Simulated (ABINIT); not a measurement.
# Beyond one shot: In2S3 (R-3c), part 3 of 3

Aim: iterate the self-energy on In2S3 (R-3c) and follow the gap from cycle to cycle.

ABINIT 10.8.3; PBEsol and many-body steps on it, plane waves. Known limits of the many-body steps: not at the basis limit; exchange with frozen shells missing; mesh may overstate the screening; no spin-orbit coupling; coarse k mesh.

So far. Step 11 (Self-consistent COHSEX, cycle 3): Against the cycle before, the gap moves by +0.026 eV.

### Step 13. Screening, 2×2×2 mesh, 133 bands, screening to 87.1 eV

This step: RPA screening on PBEsol from quasiparticle energies and orbitals, plane waves, norm-conserving pseudopotentials.

File run.abi:

```
acell 3*1.0 Angstrom
rprim 
  3.280500000020 1.893997558088 5.856666666700
  -3.280500000020 1.893997558088 5.856666666700
  0.000000000000 -3.787995116177 5.856666666700
ntypat 2
znucl 49 16
natom 10
typat 1 1 1 1 2 2 2 2 2 2
xred 
  0.355000000000 0.355000000000 0.355000000000
  0.145000000000 0.145000000000 0.145000000000
  0.645000000000 0.645000000000 0.645000000000
  0.855000000000 0.855000000000 0.855000000000
  0.560000000000 0.940000000000 0.250000000000
  0.250000000000 0.560000000000 0.940000000000
  0.940000000000 0.250000000000 0.560000000000
  0.440000000000 0.060000000000 0.750000000000
  0.750000000000 0.440000000000 0.060000000000
  0.060000000000 0.750000000000 0.440000000000
pp_dirpath "pseudos"
pseudos "In.upf, S.upf"
ecut 31
ngkpt 2 2 2
nshiftk 1
shiftk 0 0 0
kptopt 1
chksymbreak 0
istwfk *1
occopt 1
irdwfk 1
optdriver 3
nband 133
ecuteps 3.2
inclvkb 2
awtr 1
symchi 1
gwcalctyp 27
nfreqre 1
nfreqim 0
irdqps 1
nqptdm 3
qptdm 
  0.5000000000 0.0000000000 0.0000000000
  0.5000000000 0.5000000000 0.0000000000
  0.5000000000 0.5000000000 0.5000000000
indata_prefix "in"
outdata_prefix "out"
tmpdata_prefix "tmp"
```

File mrgscr.stdin:

```
2
merged
q0_SCR
out_SCR
1
```

The run is started by

```sh
$ OMP_NUM_THREADS=1 mpirun -n 4 abinit run.abi > log; mrgscr < mrgscr.stdin
```

Numbers of over 12 decimals in the logs are rounded to 6 here.

The program printed:

```text
.Version 10.8.3 of ABINIT. v10.8.2 released Aug 2026.

 Symmetries : space group R-3 c (#167); Bravais hR (rhombohedral)
[... echo of the input left out ...]
== DATASET  1 ==================================================================
-   mpi_nproc: 4, omp_nthreads: 1 (-1 if OMP is not activated)

--- !DatasetInfo
iteration_state: {dtset: 1, }
dimensions: {natom: 10, nkpt: 4, mband: 133, nsppol: 1, nspinor: 1, nspden: 1, mpw: 12219, }
cutoff_energies: {ecut:  31.0, pawecutdg:  -1.0, }
[...]
q-point number  1        q = ( 0.500000, 0.000000, 0.000000) [r.l.u.]
--------------------------------------------------------------------------------
[... chi0 elements left out ...]
  Average fulfillment of the sum rule on Im[epsilon] for q-point    2 :     53.30  [%]

--------------------------------------------------------------------------------
  q-point number  2        q = ( 0.500000, 0.500000, 0.000000) [r.l.u.]
--------------------------------------------------------------------------------
[... chi0 elements left out ...]
  Average fulfillment of the sum rule on Im[epsilon] for q-point    3 :     52.39  [%]

 [... 1 further q-points ...]
```

Elapsed: 29 s, on 4 MPI ranks of Arm Neoverse V2, shared host; peak memory 2.4 GiB.

Numbers from this step:

- plasma frequency: 23.57 eV
- plane waves in the screening matrix: 405

This screening reads the quasiparticle levels of the cycle before.

### Step 14. Self-consistent COHSEX, cycle 4

This step: self-consistent COHSEX on PBEsol, plane waves, norm-conserving pseudopotentials.

Changes to run.abi since step 13:

```diff
@@ -31,14 +31,10 @@
 irdwfk 1
-optdriver 3
+optdriver 4
 nband 133
-ecuteps 3.2
-inclvkb 2
-awtr 1
-symchi 1
 gwcalctyp 27
-nfreqre 1
-nfreqim 0
-irdqps 1
-nqptdm 3
-qptdm 
+ecutsigx 31
+symsigma 0
+nkptgw 4
+kptgw 
+  0.0000000000 0.0000000000 0.0000000000
   0.5000000000 0.0000000000 0.0000000000
@@ -46,2 +42,10 @@
   0.5000000000 0.5000000000 0.5000000000
+bdgw 
+  27 54
+  27 54
+  27 54
+  27 54
+ecuteps 3.2
+irdscr 1
+irdqps 1
 indata_prefix "in"
```

The run is started by

```sh
$ OMP_NUM_THREADS=1 mpirun -n 4 abinit run.abi > log
```

The program printed:

```text
.Version 10.8.3 of ABINIT. v10.8.2 released Aug 2026.

 Symmetries : space group R-3 c (#167); Bravais hR (rhombohedral)
[... echo of the input left out ...]
== DATASET  1 ==================================================================
-   mpi_nproc: 4, omp_nthreads: 1 (-1 if OMP is not activated)

--- !DatasetInfo
iteration_state: {dtset: 1, }
dimensions: {natom: 10, nkpt: 4, mband: 133, nsppol: 1, nspinor: 1, nspden: 1, mpw: 12219, }
cutoff_energies: {ecut:  31.0, pawecutdg:  -1.0, }
[...]
.  kptgw no:  2; Maximum DeltaE = (   0.003   0.000) for band index: 25
.  kptgw no:  3; Maximum DeltaE = (  -0.002  -0.000) for band index: 28
.  kptgw no:  4; Maximum DeltaE = (   0.004   0.000) for band index: 23

== END DATASET(S) ==============================================================
================================================================================

 -outvars: echo values of variables after computation  --------
           etotal      0.0000000000E+00
            nband         133
             nkpt           4
          spgroup         167
 [... the other variables as echoed above ...]

 Calculation completed.
```

The job ended after 75 s (4 MPI ranks; peak memory 4.5 GiB; 5 min of CPU time).

Numbers from this step:

```yaml
quasiparticle_gap_on_the_mesh: 1.524 eV
gap_of_the_density_functional_on_the_mesh: 0.6106 eV
k_of_the_valence_top: 0.5, 0, 0
k_of_the_conduction_bottom: 0, 0, 0
least_direct_quasiparticle_gap_on_the_computed_points: 1.652 eV
```

Against the cycle before, the gap moves by −0.001 eV.

### Step 15. The runs together

Times are wall times on 4 MPI ranks of Arm Neoverse V2, shared host, good to a factor of about two. A run's time includes the screening step that it read.

```csv
run,mesh,bands,screening cutoff (eV),DFT gap (eV),gap on the mesh (eV),direct (eV),ε∞ used,time
G0W0,2×2×2,133,87.1,0.611,1.187,1.325,41.47,1.7 min
"self-consistent COHSEX, cycle 1",2×2×2,133,87.1,0.611,1.420,1.545,41.47,2.7 min
"self-consistent COHSEX, cycle 2",2×2×2,133,87.1,0.611,1.499,1.629,23.50,2.7 min
"self-consistent COHSEX, cycle 3",2×2×2,133,87.1,0.611,1.525,1.652,22.47,2.9 min
"self-consistent COHSEX, cycle 4",2×2×2,133,87.1,0.611,1.524,1.652,22.25,2.9 min
```

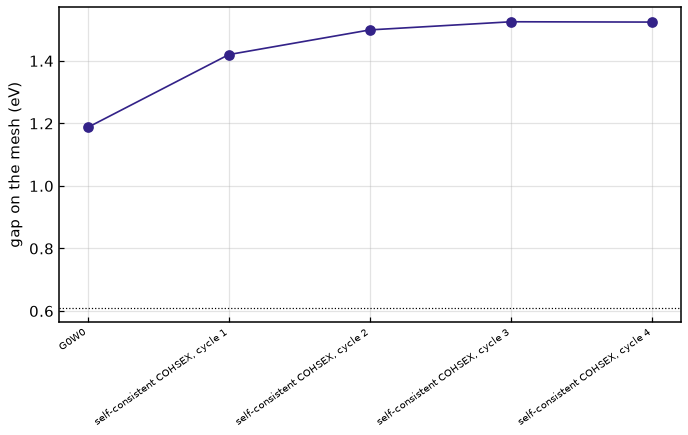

The gap through the cycles; the dotted line is the starting gap.

### Step 16. Results

```
G0W0                            : 1.187 eV
self-consistent COHSEX, cycle 1 : 1.420 eV
self-consistent COHSEX, cycle 2 : 1.499 eV
self-consistent COHSEX, cycle 3 : 1.525 eV
self-consistent COHSEX, cycle 4 : 1.524 eV
known limits                    : not at the basis limit; exchange with frozen shells missing; mesh may overstate the screening; no spin-orbit coupling; coarse k mesh
```

**Reading.** Only the bands that the input lists are updated; the others, empty or deep, keep the functional's energies or take a rigid shift. Self-consistent COHSEX ends at 1.52 eV, +0.34 eV from G0W0, after 4 cycles that took 9.7 min beside the first screening; the last moved the gap by 0.001 eV. Bands and cutoff are finite, so the gap is not at the basis limit. The miss can reach some tenths of an eV and take either sign; the mesh is an error of its own. A denser mesh or path gives a starting gap of 0.45 eV: the GW mesh misses a band edge, so its gaps are not the fundamental one. The 2×2×2 mesh is coarse for this cell, which bears on the long-range parts of exchange and screening. The norm-conserving file of at least one element keeps a d shell over frozen s and p shells of the same row. Exchange with those shells is missing from the self-energy, an error of 0.3 to 0.9 eV in cases checked, whose sign depends on which edge lies on those atoms. For the PBEsol start: The RPA ε∞ on this mesh reaches over 25; with a narrow direct gap a coarse mesh can overstate it, and the correction is then too small. In the updated screening the q = 0 part is built from Kohn-Sham bands under a rigid shift, the other q from the quasiparticle levels. The many-body steps are scalar-relativistic: spin-orbit coupling is not in them.

[Paths, hosts, dates, memory and timing lines, banners, echoed tables and standing remarks are left out of the program output.]

[Logs are printed without paths, hosts, clocks, repeated set-up lines and the standing remarks that a program may print on its own settings, such as how far it seeks lower states.]

[Runs of the session that timed out or met a known fault of the program may be left out.]

[Hosts, paths, dates, database ids (printed as entryN), source tags and the programs' standing remarks are cut or masked in the printed files.]

[G0W0 gaps are taken among the corrected bands and points alone; a level outside them can change the order at an edge.]

[Where the unnamed code stands beside ABINIT at settings called matched, ABINIT's density can come from a denser mesh and the files from another edition; pairs whose starting gaps differed by over 0.03 eV were left out, so agreement reads better than it is.]
